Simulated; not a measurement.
```cif
data_structure
_symmetry_space_group_name_H-M 'P 1'
_symmetry_Int_Tables_number 1
_cell_length_a 2.6521
_cell_length_b 2.6521
_cell_length_c 3.8312
_cell_angle_alpha 90.000
_cell_angle_beta 90.000
_cell_angle_gamma 90.000
_cell_volume 26.95
loop_
_atom_site_label
_atom_site_type_symbol
_atom_site_fract_x
_atom_site_fract_y
_atom_site_fract_z
_atom_site_occupancy
V1 V 0.50000 0.50000 0.50000 1
Pt1 Pt 0.00000 0.00000 0.00000 1
```

Space group P4/mmm; computed without spin polarisation.

These are results of DFT LDA, scalar-relativistic, plane waves, PAW, not measurements.

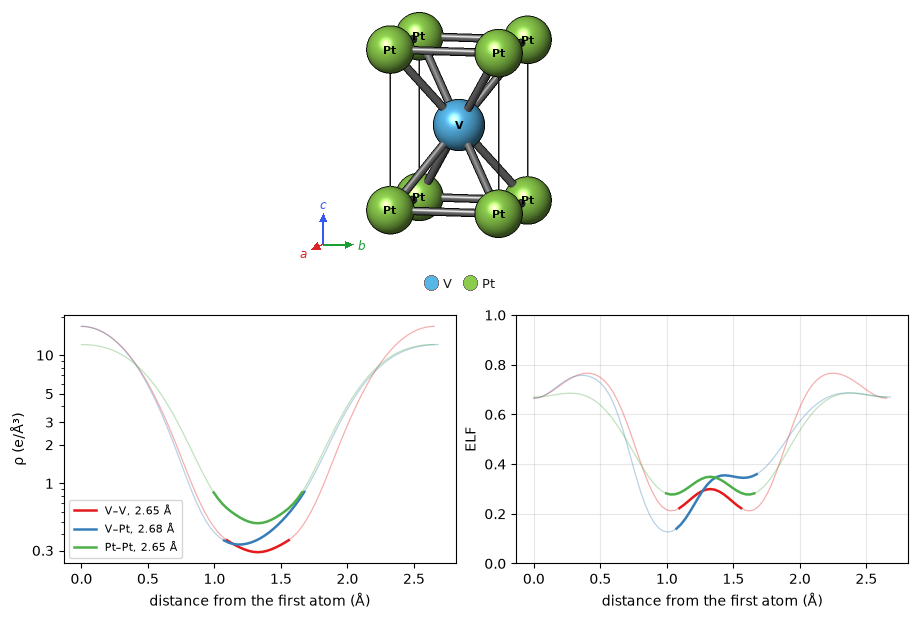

VPt. Valence charge density (pseudo) and ELF along straight lines between neighbouring atoms. Thin, pale parts lie inside the atomic spheres. The structure is drawn too.

In a PAW calculation such maps are meaningful between the atoms, not at the nuclei.

> What can be read from the curves?

V–V (2.65 Å): the density is about 0.29 e/Å³ at the midpoint; the ELF is about 0.30 at the midpoint: no localised pair shows between them.
V–Pt (2.68 Å): ρ is about 0.37 e/Å³ halfway, with its minimum of 0.33 e/Å³ about 1.2 Å from V; the ELF is about 0.35 at the midpoint.
Pt–Pt (2.65 Å): ρ at the midpoint is about 0.49 e/Å³; the ELF is about 0.35 at the midpoint.

A run of the LDA cell relaxation behind this (2 atoms in its input) took 41 s (wall time) on one thread of Arm Neoverse V1, with a peak memory of 0.44 GiB. The command was `dft run input.yaml --threads 1 --pin off --max-ram 3072MiB --backend cpu --events-out ev --progress --plain --runs-dir out`. The host was shared, and the program was a development build.
